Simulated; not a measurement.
**A series of single points on C**

System: C (P-3m1, 4 atoms in the cell).
Method: DFT PBEsol+D3(BJ), scalar-relativistic, plane waves, PAW, PAW set soft_1, no spin polarisation.

The 7 runs differ only in the geometry, by a strain of the cell at fixed fractional positions. Against run 4, the strain is εzz = η. The structure derives from a Materials Project entry.

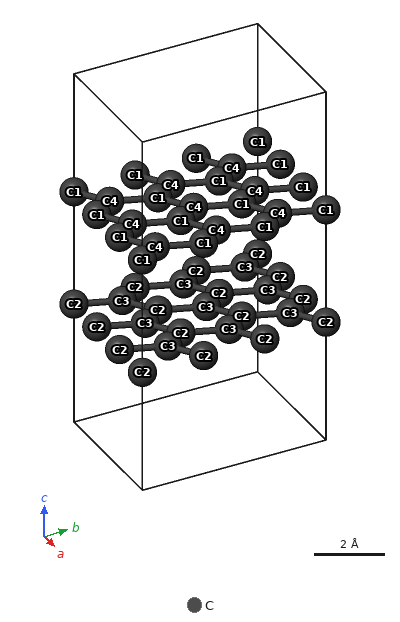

Figure 1. The structure of run 4 (ball-and-stick view of the 3 × 3 repeat of the cell, with the vacuum cut short, seen slightly off an axis; atoms are numbered from 1 in the order of the input).

## Input of run 4
```yaml
crystal:
  lattice:
    - [2.4829, 0.0, 0.0]
    - [-1.24145, 2.150254475, 0.0]
    - [0.0, 0.0, 24.0817809976]
  atoms:
    - { symbol: C, position: [0.0, 0.0, 0.5692472725] }
    - { symbol: C, position: [0.0, 0.0, 0.4307527275] }
    - { symbol: C, position: [0.3333333333, 0.6666666667, 0.4307319445] }
    - { symbol: C, position: [0.6666666667, 0.3333333333, 0.5692680555] }
basis:
  ecutwfc: 520.0
kpoints:
  mp_grid: { grid: [18, 18, 2] }
hamiltonian:
  xc: pbesol
  pseudopotentials: { kind: paw, paw: { folder: soft_1 } }
  dispersion: d3bj
scf:
  occupations: { method: gaussian, width: 0.15 }
output:
  forces: true
  stress: true
  eigenvalues: true
```

Command:
```bash
dft run input.yaml --threads 2 --pin off --max-ram 4096MiB --backend cpu --events-out ev --progress --plain --runs-dir out
```

Run 5 differs from it as follows:
```diff
-    - [0.0, 0.0, 24.0817809976]
+    - [0.0, 0.0, 24.8042]
```

## Results, with one run withheld

| run | strain parameter η (%) | free energy per atom, from the lowest run given (meV) | pressure (GPa) |
| --- | --- | --- | --- |
| 1 | −9.0001 | 5.58 | −2.32 |
| 2 | −5.9999 | 2.16 | −2.34 |
| 3 | −3.0001 | 0.48 | −2.33 |
| 4 | 0.0000 | 0.00 | −2.31 |
| 5 | 2.9999 | ? | ? |
| 6 | 6.0001 | 1.20 | −2.23 |
| 7 | 8.9998 | 2.38 | −2.18 |

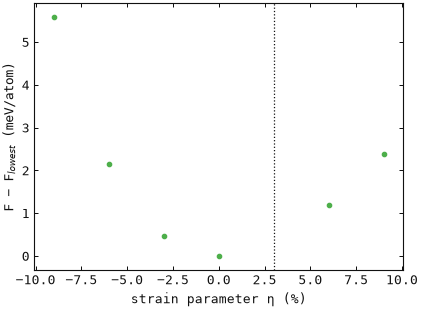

Figure 2. Free energy per atom of the runs given; the dotted line marks run 5.

Estimate the energy of run 5 from the others.

A cubic polynomial in the coordinate, fitted to the 6 runs given, misses them by at most 0.06 meV per atom. With x = η + 0.5000, it reads F = −0.032419 − 0.054562 x + 0.052657 x² − 0.0021494 x³ (meV per atom). At run 5 it gives 0.33 meV per atom, and the run itself gives 0.34. The fit has its minimum at η = 0.0357 %.

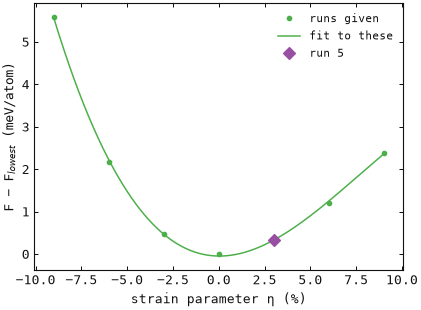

Figure 3. The fit and the withheld run.

## Output, shortened to warnings, some set-up lines, iterations and results (run 5)
```
Warning: [file] the record states the generating functional pbe (its physics header spells it `PBE`), which answers neither for hamiltonian.xc's functional nor for the pbesol family's — results may be inconsistent (PPs are generated against a specific XC)
Basis set: ecut = 520 eV, 3543 PW (Γ), exchange–correlation on 40×40×384 points (8 copies of the dense FFT grid, shifted against one another)
Symmetry: 12 space group operations
k-points: 74 of 648
Initial density: superposition of atomic densities (neutral atoms: chi_scale 0, normalization atom)
[...]
SCF iter   1: F=—  HF=-989.073390 eV  |F-HF|=—  |Δ(HF+E_count)|=         —  Δρ=6.34e-2  dr2=4.65e0  ethr=3.10e-3  ⟨swp⟩=7.1  Hψ=6450  notcnv=0
SCF iter   2: F=—  HF=-987.448187 eV  |F-HF|=—  |Δ(HF+E_count)|=    1.63e0  Δρ=2.42e-2  dr2=8.97e-1  ethr=3.10e-3  ⟨swp⟩=4.3  Hψ=3274  notcnv=0
SCF iter   3: F=—  HF=-987.049723 eV  |F-HF|=—  |Δ(HF+E_count)|=   3.98e-1  Δρ=3.67e-3  dr2=2.66e-2  ethr=3.10e-3  ⟨swp⟩=3.0  Hψ=2553  notcnv=0
SCF iter   4: F=—  HF=-987.043664 eV  |F-HF|=—  |Δ(HF+E_count)|=   6.06e-3  Δρ=2.21e-3  dr2=9.42e-3  ethr=1.66e-4  ⟨swp⟩=2.3  Hψ=1910  notcnv=0
SCF iter   5: F=—  HF=-987.041369 eV  |F-HF|=—  |Δ(HF+E_count)|=   2.29e-3  Δρ=7.56e-4  dr2=1.05e-3  ethr=5.89e-5  ⟨swp⟩=2.2  Hψ=1337  notcnv=0
SCF iter   6: F=—  HF=-987.041107 eV  |F-HF|=—  |Δ(HF+E_count)|=   2.62e-4  Δρ=1.29e-4  dr2=3.00e-5  ethr=6.56e-6  ⟨swp⟩=2.5  Hψ=1384  notcnv=0
SCF iter   7: F=—  HF=-987.041141 eV  |F-HF|=—  |Δ(HF+E_count)|=   3.41e-5  Δρ=1.02e-5  dr2=3.45e-7  ethr=1.88e-7  ⟨swp⟩=2.5  Hψ=1468  notcnv=0
SCF iter   8: F=—  HF=-987.041141 eV  |F-HF|=—  |Δ(HF+E_count)|=   3.61e-9  Δρ=8.56e-6  dr2=1.20e-7  ethr=6.25e-10  ⟨swp⟩=10.8  Hψ=6381  notcnv=0
SCF iter   9: F=-987.041141 eV  HF=-987.041141 eV  |F-HF|=2.98e-10  |Δ(HF+E_count)|=   2.62e-8  Δρ=7.86e-7  dr2=8.16e-10  ethr=6.25e-10  ⟨swp⟩=7.0  Hψ=4053  notcnv=0
SCF 1 converged in 9 iterations: F = -987.041141 eV  dr2 = 8.16e-10
SCF converged after 9 iterations
Free energy (F): -987.041141 eV
Harris-Foulkes:  -987.041141 eV  (|F-HF|=2.98e-10)
Internal energy: -987.040078 eV  (E = F + TS)
E sigma→0 (E₀):  -987.040609 eV
Entropy (-TS):   -0.001063 eV (-0.266 meV/atom)
Fermi energy:    -1.382175 eV
--- Per-component energies (eV) ---
  E_band       = -166.717431
  E_kinetic    = 350.334182
  E_local      = -10749.763595  (includes V_loc(G=0)·N_el)
  E_nonlocal   = 93.697377
  E_hartree    = 5199.783886
  E_xc         = -185.338798
  E_vxc        = -229.056049  (∫ρ·V_xc dr)
  E_paw        = -384.557032  (= ΣΔE_a)
  E_vpaw       = -31.495941  (= ΣTr[D̂ρ^β])
  E_aug_tail   = 0.000001  (compensation charges beyond the density's cutoff)
  E_ewald      = 4689.019410
  E_disp       = -0.299911  (pairwise vdW)
  E_core_change = 0.084402  (= ΣΔE_core)
  E_smearing   = -0.001063  (= −TS)
  E_closure    = -0.000000  (closes the sum)
  Σ components = -987.041141   (vs F -987.041141, Δ=0.00e0)
--- Forces (eV/Å), atoms counted from 1 ---
  atom   1  C     -0.00000000    -0.00000000    -0.01148302
  atom   2  C     -0.00000000     0.00000000     0.01148302
  atom   3  C      0.00000000    -0.00000000     0.01382249
  atom   4  C      0.00000000     0.00000000    -0.01382249
  max |Σ_I F_I| component: 1.11e-16 eV/Å
--- Stress (GPa, compression-positive) ---
       -3.352115      -0.000000      -0.000000
       -0.000000      -3.352115      -0.000000
       -0.000000      -0.000000      -0.106281
  P = ⅓ Tr σ = -2.2702 GPa (-22.702 kbar)
```

Warnings of the run: the PAW datasets were made with another functional.

Time and hardware: 7 timed runs behind this (PBEsol+D3(BJ) single point; inputs of 4 atoms) took 9.4 to 12 s of wall time each (median 11 s), on 2 threads of Arm Neoverse N1. The hosts were shared with other jobs. The program was a development build.
